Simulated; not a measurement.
**Run report: RbLuSe2, phonon calculation**

- system: RbLuSe2 (R-3m, 4 atoms in the cell)
- method: DFT, r2SCAN, PAW with the program's default frozen-core files, scalar-relativistic; harmonic phonons by finite displacements, no spin polarisation

The structure derives from an entry of the Crystallography Open Database. It belongs to a series of runs on one base structure; here: zone-centre phonons by PAW under 4 GPa.

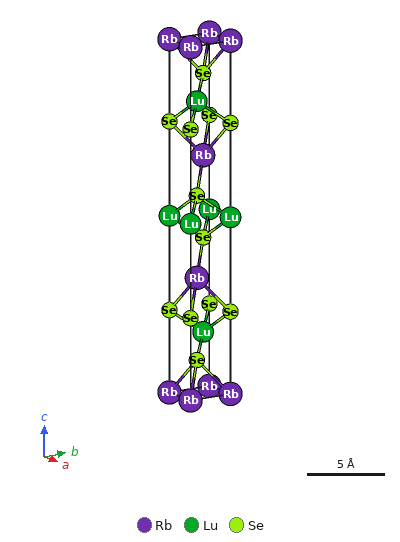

Fig. 1: The structure as given in the input (ball-and-stick view of the cell 3 times as large as that of the calculation, set on its symmetry axes, seen slightly off an axis). An atom can appear more than once, as a periodic image.

### Input file
```yaml
crystal:
  lattice:
    - [2.01483489445, 1.16326546869, 7.72437575438]
    - [-2.01483489445, 1.16326546869, 7.72437575438]
    - [0.0, -2.32653093737, 7.72437575438]
  atoms:
    - { symbol: Rb, position: [0.0, 0.0, 0.0] }
    - { symbol: Lu, position: [0.5, 0.5, 0.5] }
    - { symbol: Se, position: [0.232823021789, 0.232823021789, 0.232823021789] }
    - { symbol: Se, position: [0.767176978211, 0.767176978211, 0.767176978211] }
kpoints:
  mp_grid: { grid: [6, 6, 6] }
scf:
  occupations: { method: fixed }
hamiltonian:
  xc: r2scan
  pseudopotentials: { kind: paw }
phonons:
  supercell: [1, 1, 1]
```

Hardware: 1 thread of Intel Xeon (Sapphire Rapids), 64 GiB of memory available, shared host.

Command:
```bash
dft run input.yaml --threads 1 --pin off --max-ram 3072MiB --backend cpu --events-out ev --progress --plain --runs-dir out
```

### Output
```
Engine: dft, x86_64-unknown-linux-gnu
Pseudopotentials: kind: paw
Pseudopotential: Rb, paw, valence charge 9, recommended cutoff 500 eV (meta_gga), Rb.paw
Pseudopotential: Lu, paw, valence charge 25, recommended cutoff 500 eV (meta_gga), Lu.paw
Pseudopotential: Se, paw, valence charge 16, recommended cutoff 500 eV (meta_gga), Se.paw
Functional definition: r2SCAN
  parameter k0 = 0.174
  parameter k1 = 0.065
  parameter a1 = 4.9479
  exchange = r2scan_x(k0 = k0, k1 = k1, a1 = a1)
  correlation = r2scan_c
Crystal: 4 atoms, lattice volume = 108.626 Å³
Basis set: ecut = 500 eV, 2777 PW (Γ), exchange–correlation on 360×360×360 points (216 copies of the dense FFT grid, shifted against one another)
Bands: 40, of which v1, the nominal top of the filled ones, is band 33 counted from 1 (32 counted from 0)
Symmetry: 12 space group operations
k-points: 32 of 216
Non-local potential: Rb, projectors of the file, l = 0: 3, l = 1: 2, l = 2: 2
Non-local potential: Lu, projectors of the file, l = 0: 3, l = 1: 2, l = 2: 2, l = 3: 3
Non-local potential: Se, projectors of the file, l = 0: 2, l = 1: 2, l = 2: 3, l = 3: 1
PAW form: soft (Blöchl's): semilocal exchange-correlation on the pseudo side does not see the compensation charge
PAW frozen core: Rb, regenerated for the run's functional (the file was generated under x = pbe(κ = 0.804, μ = 0.2195149727645171), c = pbe(β = 0.06672455060314922))
PAW frozen core: Lu, regenerated for the run's functional (the file was generated under x = pbe(κ = 0.804, μ = 0.2195149727645171), c = pbe(β = 0.06672455060314922))
PAW frozen core: Se, regenerated for the run's functional (the file was generated under x = pbe(κ = 0.804, μ = 0.2195149727645171), c = pbe(β = 0.06672455060314922))
PAW one-centre angular grid: Rb, 302 points (default); XC on 160 Gauss nodes
PAW one-centre angular grid: Lu, 974 points (default); XC on 160 Gauss nodes
PAW one-centre angular grid: Se, 590 points (default); XC on 160 Gauss nodes
Initial density: superposition of atomic densities (neutral atoms: chi_scale 0, normalization atom), corrected by the library's trained network
Initial wavefunctions: pseudopotential atomic-orbital guess
Functional: x = r2scan, c = r2scan; τ floored in thin density (d = 2e-4 eV/Å³)
SCF iter   1: F=—  HF=-28985.683504 eV  |F-HF|=—  |Δ(HF+E_count)|=         —  Δρ=5.88e-3  dr2=3.25e-2  dr2_τ=2.85e-2  ethr=1.77e-3  ⟨swp⟩=5.1  Hψ=4276  notcnv=0  defer=131
preconditioner: auto → Resta (q_TF=auto, 2.511 Å⁻¹)  ε∞=4.9  [insulator: Δε(μ)=2.175 eV  Ē_g=10.840 eV  n_scr=30 (ndim 8)  ℏωp=21.4 eV  f_vac=0.078  ε∞_Penn≈4.9]
SCF iter   2: F=—  HF=-28985.710045 eV  |F-HF|=—  |Δ(HF+E_count)|=   2.65e-2  Δρ=3.93e-3  dr2=1.56e-2  dr2_τ=2.68e-3  ethr=4.93e-5  ⟨swp⟩=3.9  Hψ=3213  notcnv=0  defer=157
SCF iter   3: F=—  HF=-28985.703148 eV  |F-HF|=—  |Δ(HF+E_count)|=   6.90e-3  Δρ=2.17e-3  dr2=4.79e-3  dr2_τ=2.42e-4  ethr=2.36e-5  ⟨swp⟩=3.6  Hψ=2430  notcnv=0  defer=155
SCF iter   4: F=—  HF=-28985.703016 eV  |F-HF|=—  |Δ(HF+E_count)|=   1.31e-4  Δρ=5.63e-4  dr2=2.88e-4  dr2_τ=2.51e-5  ethr=7.25e-6  ⟨swp⟩=2.1  Hψ=2662  notcnv=0  defer=156
SCF iter   5: F=—  HF=-28985.703047 eV  |F-HF|=—  |Δ(HF+E_count)|=   3.06e-5  Δρ=2.04e-4  dr2=3.10e-5  dr2_τ=1.72e-6  ethr=4.36e-7  ⟨swp⟩=2.0  Hψ=2295  notcnv=0  defer=157
SCF iter   6: F=—  HF=-28985.703059 eV  |F-HF|=—  |Δ(HF+E_count)|=   1.14e-5  Δρ=5.80e-5  dr2=5.84e-6  dr2_τ=1.59e-7  ethr=4.70e-8  ⟨swp⟩=2.0  Hψ=2261  notcnv=0  defer=102
SCF iter   7: F=—  HF=-28985.703161 eV  |F-HF|=—  |Δ(HF+E_count)|=   1.03e-4  Δρ=1.08e-5  dr2=1.55e-7  dr2_τ=7.98e-9  ethr=8.85e-9  ⟨swp⟩=2.0  Hψ=2261  notcnv=0  defer=75
SCF iter   8: F=—  HF=-28985.703162 eV  |F-HF|=—  |Δ(HF+E_count)|=   1.12e-7  Δρ=3.78e-6  dr2=3.35e-8  dr2_τ=8.08e-10  ethr=2.35e-10  ⟨swp⟩=2.0  Hψ=2261  notcnv=0  defer=75
SCF iter   9: F=—  HF=-28985.703162 eV  |F-HF|=—  |Δ(HF+E_count)|=   3.93e-9  Δρ=6.92e-7  dr2=7.73e-10  dr2_τ=9.57e-11  ethr=5.08e-11  ⟨swp⟩=2.0  Hψ=2261  notcnv=0  defer=75
SCF iter  10: F=—  HF=-28985.703162 eV  |F-HF|=—  |Δ(HF+E_count)|=  1.09e-10  Δρ=2.21e-7  dr2=1.05e-10  dr2_τ=2.48e-12  ethr=1.17e-12  ⟨swp⟩=2.0  Hψ=2261  notcnv=0  defer=75
SCF iter  11: F=-28985.703162 eV  HF=-28985.703162 eV  |F-HF|=3.64e-12  |Δ(HF+E_count)|=  3.64e-11  Δρ=4.95e-8  dr2=3.47e-12  dr2_τ=7.36e-13  ethr=1.00e-12  ⟨swp⟩=12.9  Hψ=8014  notcnv=0
SCF 1 converged in 11 iterations: F = -28985.703162 eV  dr2 = 3.47e-12
  greatest PAW one-centre occupation: 1.000 electrons in one spin orbital (limit 2), on the Se atom at site 3 (counted from 0), in its partial waves of l = 2
Initial density: handed on by an earlier stage of this run
Initial wavefunctions: those handed on with the density
iter 1 solved again at ethr=1.00e-12 eV; its pass at ethr=3.10e-3 eV (dr2=5.32e-12 eV) is discarded
SCF iter   1: F=—  HF=-28985.703162 eV  |F-HF|=—  |Δ(HF+E_count)|=         —  Δρ=4.92e-8  dr2=3.44e-12  dr2_τ=7.30e-13  ethr=1.00e-12  ⟨swp⟩=2.0  Hψ=4392  notcnv=0
preconditioner: auto → Resta (q_TF=auto, 2.511 Å⁻¹)  ε∞=5.0  [insulator: Δε(μ)=2.114 eV  Ē_g=10.639 eV  n_scr=30 (ndim 8)  ℏωp=21.4 eV  f_vac=0.081  ε∞_Penn≈5.0]
SCF iter   2: F=-28985.703162 eV  HF=-28985.703162 eV  |F-HF|=2.18e-11  |Δ(HF+E_count)|=  7.28e-12  Δρ=6.99e-8  dr2=4.41e-12  dr2_τ=3.97e-13  ethr=1.00e-12  ⟨swp⟩=5.0  Hψ=5293  notcnv=0
SCF 2 converged in 2 iterations: F = -28985.703162 eV  dr2 = 4.41e-12
Symmetry: 2 space group operations
k-points: 68 of 216 (time reversal used)
iter 1 solved again at ethr=4.43e-9 eV; its pass at ethr=3.10e-3 eV (dr2=2.93e-6 eV) is discarded
SCF iter   1: F=—  HF=-28985.703153 eV  |F-HF|=—  |Δ(HF+E_count)|=         —  Δρ=2.67e-5  dr2=2.09e-6  dr2_τ=3.50e-8  ethr=4.43e-9  ⟨swp⟩=4.0  Hψ=11433  notcnv=0  defer=264
preconditioner: auto → Resta (q_TF=auto, 2.511 Å⁻¹)  ε∞=5.0  [insulator: Δε(μ)=2.114 eV  Ē_g=10.640 eV  n_scr=30 (ndim 8)  ℏωp=21.4 eV  f_vac=0.081  ε∞_Penn≈5.0]
SCF iter   2: F=—  HF=-28985.703153 eV  |F-HF|=—  |Δ(HF+E_count)|=   2.17e-9  Δρ=1.25e-5  dr2=5.32e-7  dr2_τ=4.68e-9  ethr=3.17e-9  ⟨swp⟩=2.0  Hψ=3623  notcnv=0  defer=268
SCF iter   3: F=—  HF=-28985.703153 eV  |F-HF|=—  |Δ(HF+E_count)|=   1.15e-7  Δρ=3.67e-6  dr2=2.61e-8  dr2_τ=4.87e-10  ethr=8.06e-10  ⟨swp⟩=2.0  Hψ=3624  notcnv=0  defer=272
SCF iter   4: F=—  HF=-28985.703153 eV  |F-HF|=—  |Δ(HF+E_count)|=  8.48e-10  Δρ=2.06e-6  dr2=6.62e-9  dr2_τ=1.23e-10  ethr=3.96e-11  ⟨swp⟩=2.0  Hψ=4742  notcnv=0  defer=272
SCF iter   5: F=—  HF=-28985.703153 eV  |F-HF|=—  |Δ(HF+E_count)|=  7.02e-10  Δρ=6.61e-7  dr2=7.15e-10  dr2_τ=2.02e-11  ethr=1.00e-11  ⟨swp⟩=2.0  Hψ=4742  notcnv=0  defer=272
SCF iter   6: F=—  HF=-28985.703153 eV  |F-HF|=—  |Δ(HF+E_count)|=  5.02e-10  Δρ=4.62e-7  dr2=1.79e-10  dr2_τ=2.33e-11  ethr=1.08e-12  ⟨swp⟩=2.0  Hψ=4809  notcnv=0  defer=272
SCF iter   7: F=—  HF=-28985.703153 eV  |F-HF|=—  |Δ(HF+E_count)|=  2.58e-10  Δρ=1.57e-7  dr2=2.30e-11  dr2_τ=1.03e-12  ethr=1.00e-12  ⟨swp⟩=2.0  Hψ=4445  notcnv=0  defer=272
SCF iter   8: F=-28985.703153 eV  HF=-28985.703153 eV  |F-HF|=1.09e-11  |Δ(HF+E_count)|=  2.55e-11  Δρ=4.25e-8  dr2=1.77e-12  dr2_τ=9.92e-14  ethr=1.00e-12  ⟨swp⟩=7.0  Hψ=14612  notcnv=0
SCF 3 converged in 8 iterations: F = -28985.703153 eV  dr2 = 1.77e-12
iter 1 solved again at ethr=6.59e-9 eV; its pass at ethr=3.10e-3 eV (dr2=4.35e-6 eV) is discarded
SCF iter   1: F=—  HF=-28985.703138 eV  |F-HF|=—  |Δ(HF+E_count)|=         —  Δρ=6.18e-5  dr2=4.91e-6  dr2_τ=2.46e-7  ethr=6.59e-9  ⟨swp⟩=3.9  Hψ=12918  notcnv=0  defer=332
SCF iter   2: F=—  HF=-28985.703138 eV  |F-HF|=—  |Δ(HF+E_count)|=   5.36e-8  Δρ=3.47e-5  dr2=1.51e-6  dr2_τ=4.38e-8  ethr=6.59e-9  ⟨swp⟩=2.0  Hψ=2970  notcnv=0  defer=332
SCF iter   3: F=—  HF=-28985.703138 eV  |F-HF|=—  |Δ(HF+E_count)|=   6.48e-8  Δρ=6.17e-6  dr2=5.02e-8  dr2_τ=8.73e-10  ethr=2.30e-9  ⟨swp⟩=2.0  Hψ=3789  notcnv=0  defer=333
SCF iter   4: F=—  HF=-28985.703138 eV  |F-HF|=—  |Δ(HF+E_count)|=   2.71e-8  Δρ=1.59e-6  dr2=3.71e-9  dr2_τ=1.34e-10  ethr=7.61e-11  ⟨swp⟩=2.0  Hψ=3993  notcnv=0  defer=333
SCF iter   5: F=—  HF=-28985.703138 eV  |F-HF|=—  |Δ(HF+E_count)|=   1.27e-9  Δρ=8.05e-7  dr2=7.84e-10  dr2_τ=4.90e-11  ethr=5.62e-12  ⟨swp⟩=2.0  Hψ=4809  notcnv=0  defer=333
SCF iter   6: F=—  HF=-28985.703138 eV  |F-HF|=—  |Δ(HF+E_count)|=  2.98e-10  Δρ=4.72e-7  dr2=2.42e-10  dr2_τ=2.10e-11  ethr=1.19e-12  ⟨swp⟩=3.0  Hψ=5189  notcnv=0  defer=333
SCF iter   7: F=—  HF=-28985.703138 eV  |F-HF|=—  |Δ(HF+E_count)|=  1.31e-10  Δρ=1.83e-7  dr2=5.67e-11  dr2_τ=4.83e-12  ethr=1.00e-12  ⟨swp⟩=2.0  Hψ=4549  notcnv=0  defer=333
SCF iter   8: F=—  HF=-28985.703138 eV  |F-HF|=—  |Δ(HF+E_count)|=  1.82e-11  Δρ=8.36e-8  dr2=1.22e-11  dr2_τ=1.52e-13  ethr=1.00e-12  ⟨swp⟩=1.0  Hψ=2565  notcnv=0  defer=333
SCF iter   9: F=-28985.703138 eV  HF=-28985.703138 eV  |F-HF|=1.46e-11  |Δ(HF+E_count)|=  1.82e-11  Δρ=2.61e-8  dr2=8.89e-13  dr2_τ=2.60e-14  ethr=1.00e-12  ⟨swp⟩=7.0  Hψ=13587  notcnv=0
SCF 4 converged in 9 iterations: F = -28985.703138 eV  dr2 = 8.89e-13
  greatest PAW one-centre occupation: 1.000 electrons in one spin orbital (limit 2), on the Se atom at site 2 (counted from 0), in its partial waves of l = 2
iter 1 solved again at ethr=7.28e-9 eV; its pass at ethr=3.10e-3 eV (dr2=4.81e-6 eV) is discarded
SCF iter   1: F=—  HF=-28985.703143 eV  |F-HF|=—  |Δ(HF+E_count)|=         —  Δρ=4.55e-5  dr2=3.70e-6  dr2_τ=1.29e-7  ethr=7.28e-9  ⟨swp⟩=3.0  Hψ=12260  notcnv=0  defer=156
preconditioner: auto → Resta (q_TF=auto, 2.511 Å⁻¹)  ε∞=5.0  [insulator: Δε(μ)=2.113 eV  Ē_g=10.640 eV  n_scr=30 (ndim 8)  ℏωp=21.4 eV  f_vac=0.081  ε∞_Penn≈5.0]
SCF iter   2: F=—  HF=-28985.703143 eV  |F-HF|=—  |Δ(HF+E_count)|=   1.25e-8  Δρ=2.54e-5  dr2=1.08e-6  dr2_τ=2.04e-8  ethr=5.61e-9  ⟨swp⟩=2.0  Hψ=2973  notcnv=0  defer=156
SCF iter   3: F=—  HF=-28985.703143 eV  |F-HF|=—  |Δ(HF+E_count)|=   8.90e-8  Δρ=5.24e-6  dr2=4.00e-8  dr2_τ=1.17e-9  ethr=1.64e-9  ⟨swp⟩=2.0  Hψ=3976  notcnv=0  defer=156
SCF iter   4: F=—  HF=-28985.703143 eV  |F-HF|=—  |Δ(HF+E_count)|=   2.00e-8  Δρ=2.72e-6  dr2=8.73e-9  dr2_τ=5.08e-10  ethr=6.06e-11  ⟨swp⟩=2.0  Hψ=4809  notcnv=0  defer=156
SCF iter   5: F=—  HF=-28985.703143 eV  |F-HF|=—  |Δ(HF+E_count)|=   1.00e-9  Δρ=1.70e-6  dr2=2.82e-9  dr2_τ=3.33e-10  ethr=1.32e-11  ⟨swp⟩=3.0  Hψ=5285  notcnv=0  defer=156
SCF iter   6: F=—  HF=-28985.703143 eV  |F-HF|=—  |Δ(HF+E_count)|=   2.26e-9  Δρ=4.95e-7  dr2=3.46e-10  dr2_τ=1.55e-11  ethr=4.28e-12  ⟨swp⟩=2.0  Hψ=4809  notcnv=0  defer=156
SCF iter   7: F=—  HF=-28985.703143 eV  |F-HF|=—  |Δ(HF+E_count)|=  2.55e-11  Δρ=2.36e-7  dr2=7.39e-11  dr2_τ=1.08e-12  ethr=1.00e-12  ⟨swp⟩=2.0  Hψ=4605  notcnv=0  defer=156
SCF iter   8: F=-28985.703143 eV  HF=-28985.703143 eV  |F-HF|=7.28e-12  |Δ(HF+E_count)|=  3.64e-11  Δρ=5.14e-8  dr2=4.60e-12  dr2_τ=1.07e-13  ethr=1.00e-12  ⟨swp⟩=6.0  Hψ=15831  notcnv=0
SCF 5 converged in 8 iterations: F = -28985.703143 eV  dr2 = 4.60e-12
iter 1 solved again at ethr=1.00e-12 eV; its pass at ethr=3.10e-3 eV (dr2=3.92e-10 eV) is discarded
SCF iter   1: F=—  HF=-28985.703144 eV  |F-HF|=—  |Δ(HF+E_count)|=         —  Δρ=1.99e-6  dr2=7.24e-10  dr2_τ=9.03e-10  ethr=1.00e-12  ⟨swp⟩=3.0  Hψ=12604  notcnv=0  defer=155
SCF iter   2: F=—  HF=-28985.703144 eV  |F-HF|=—  |Δ(HF+E_count)|=  8.33e-10  Δρ=1.05e-6  dr2=2.22e-10  dr2_τ=8.02e-12  ethr=1.00e-12  ⟨swp⟩=2.0  Hψ=3774  notcnv=0  defer=155
SCF iter   3: F=—  HF=-28985.703144 eV  |F-HF|=—  |Δ(HF+E_count)|=  2.58e-10  Δρ=2.05e-7  dr2=2.92e-11  dr2_τ=4.05e-12  ethr=1.00e-12  ⟨swp⟩=2.0  Hψ=3061  notcnv=0  defer=155
SCF iter   4: F=-28985.703144 eV  HF=-28985.703144 eV  |F-HF|=7.28e-12  |Δ(HF+E_count)|=  5.09e-11  Δρ=6.02e-8  dr2=2.05e-12  dr2_τ=6.09e-14  ethr=1.00e-12  ⟨swp⟩=7.0  Hψ=14940  notcnv=0
SCF 6 converged in 4 iterations: F = -28985.703144 eV  dr2 = 2.05e-12
SCF converged after 2 iterations
Free energy (F): -28985.703162 eV
Harris-Foulkes:  -28985.703162 eV  (|F-HF|=2.18e-11)
Internal energy: -28985.703162 eV  (E = F + TS)
E sigma→0 (E₀):  -28985.703162 eV
Fermi energy:    8.601207 eV
--- Per-component energies (eV) ---
  E_band       = -893.010655
  E_kinetic    = 856.804499
  E_local      = -14849.995535  (includes V_loc(G=0)·N_el)
  E_nonlocal   = -450.532315
  E_hartree    = 6717.275657
  E_xc         = -540.997076
  E_vxc        = -660.851110  (∫ρ·V_xc dr)
  E_paw        = -13866.538764  (= ΣΔE_a)
  E_vpaw       = 742.859635  (= ΣTr[D̂ρ^β])
  E_aug_tail   = -0.000410  (compensation charges beyond the density's cutoff)
  E_vtau       = 34.153129  (kinetic-family band-sum trace: ∫τ·v_τ [+ j·A + Jᵃ·Aᵃ] dr)
  E_ewald      = -6848.720273
  E_core_change = -2.998945  (= ΣΔE_core)
  E_smearing   = -0.000000  (= −TS)
  E_closure    = -0.000000  (closes the sum)
  Σ components = -28985.703162   (vs F -28985.703162, Δ=0.00e0)
--- Forces (eV/Å), atoms counted from 1 ---
  atom   1  Rb    -0.00000000     0.00000000     0.00000000
  atom   2  Lu     0.00000000     0.00000000     0.00000000
  atom   3  Se     0.00000000    -0.00000000    -0.00060114
  atom   4  Se    -0.00000000     0.00000000     0.00060114
  max |Σ_I F_I| component: 4.34e-19 eV/Å
--- Band table (eV; the first three rows and the last of 32) ---
  k-point 0: bands = ["-48.3903", "-38.2168", "-38.2168", "-38.2167", "-38.2167", "-38.2101", "-38.2100", "-38.2096", "-38.2096", "-38.2094", "-38.2094", "-18.5963", "-18.4704", "-18.3901", "-18.3901", "-4.1960", "-3.7971", "-1.9701", "-1.9701", "-1.6009", "4.4546", "4.4546", "4.4659", "4.4967", "4.5117", "4.5117", "4.5325", "4.9108", "6.7990", "6.7990", "8.2025", "8.6012", "8.6012", "11.8434", "12.2614", "12.2614", "12.4347", "14.1648", "14.2559", "14.2559"]
  k-point 1: bands = ["-48.3897", "-38.2168", "-38.2167", "-38.2166", "-38.2166", "-38.2101", "-38.2100", "-38.2096", "-38.2096", "-38.2094", "-38.2093", "-18.5825", "-18.4638", "-18.4176", "-18.3960", "-4.0466", "-3.7098", "-2.0906", "-2.0066", "-1.6942", "4.4514", "4.4621", "4.4733", "4.4950", "4.4992", "4.5107", "4.5213", "5.2491", "6.4186", "6.8722", "7.3467", "8.1429", "8.2106", "11.8699", "12.4307", "12.8482", "13.4278", "13.9325", "14.4596", "14.8641"]
  k-point 2: bands = ["-48.3885", "-38.2168", "-38.2167", "-38.2165", "-38.2165", "-38.2100", "-38.2099", "-38.2095", "-38.2094", "-38.2094", "-38.2092", "-18.5550", "-18.4729", "-18.4492", "-18.4076", "-3.7709", "-3.5168", "-2.2590", "-2.0783", "-1.8803", "4.4613", "4.4692", "4.4729", "4.4998", "4.5046", "4.5066", "4.5117", "5.3399", "5.8842", "6.4952", "6.9749", "7.6490", "7.6696", "11.3746", "13.2193", "13.5858", "13.7070", "14.4552", "15.1452", "15.1873"]
  k-point 31: bands = ["-48.3903", "-38.2168", "-38.2168", "-38.2167", "-38.2167", "-38.2101", "-38.2100", "-38.2096", "-38.2096", "-38.2094", "-38.2094", "-18.5990", "-18.4675", "-18.3901", "-18.3901", "-4.4425", "-3.3652", "-1.9702", "-1.9702", "-1.8464", "4.4444", "4.4538", "4.4538", "4.4962", "4.5117", "4.5117", "4.5325", "5.4416", "6.8562", "6.8562", "7.2595", "8.4670", "8.4670", "12.3263", "12.3263", "12.3312", "12.9576", "14.2408", "15.0462", "15.0462"]
--- Phonons: 4 displaced members + reference (amplitude 0.0025 Å, Σ member SCF iterations 29) ---
  symmetry images taken by strict's conditions (phonons.symmetry_images: auto; settled by no image being taken that strict refuses)
  ASR residual: 5.265e-4 → 0.000e0 eV/Å²; symmetrization residual: 2.192e-4 eV/Å²
  largest component of a force at the reference: 6.0e-4 eV/Å
  ASR residual per site (eV/Å²): 5.27e-4 2.96e-4 1.99e-4 1.99e-4
  Γ frequencies (cm⁻¹): 0.00 0.00 0.00 81.80 81.80 133.86 141.22 141.22 142.93 142.93 185.26 189.53
  density of states and harmonic sums: on the 18×18×18 q-mesh, interpolated from the force constants of a 1×1×1 supercell (no non-analytic term)
  largest difference from the sums on the solved wave vectors: F 6.20e-1 eV, S 8.79e-4 and C_V 2.58e-4 eV/K
  zero-point energy: 0.087231 eV/cell   skipped modes (ω ≤ 0): 3   left out of the sums: 4.29e-5 of the cell's modes: C_V's classical limit lies that fraction below 3 k_B per atom; for a crystal, a wire or a layer, F and S can be off by more, and a phonons.interpolated_qmesh denser along its periods is the remedy for the sampling
```

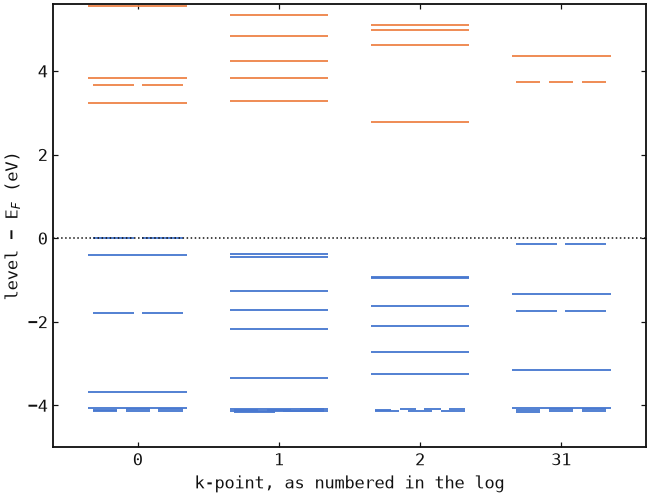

Fig. 2: Kohn–Sham levels near the Fermi level (dotted) at the few k-points that the log prints; levels within 0.02 eV of each other stand side by side. Among these points the highest filled and lowest empty levels are 2.77 eV apart; the gap on the full mesh, 2.11 eV, has an edge at a point that isn't printed.

### Results in brief

- outcome: converged
- space group (tolerance 0.01 Å): R-3m (166)
- electrons treated: 66
- free energy: −28985.7032 eV
- Fermi energy: 8.601 eV
- gap on the k-point mesh: 2.11 eV
- largest force (length of the vector): 0.001 eV/Å
- wall time: 12 min
- peak memory: 2.4 GiB
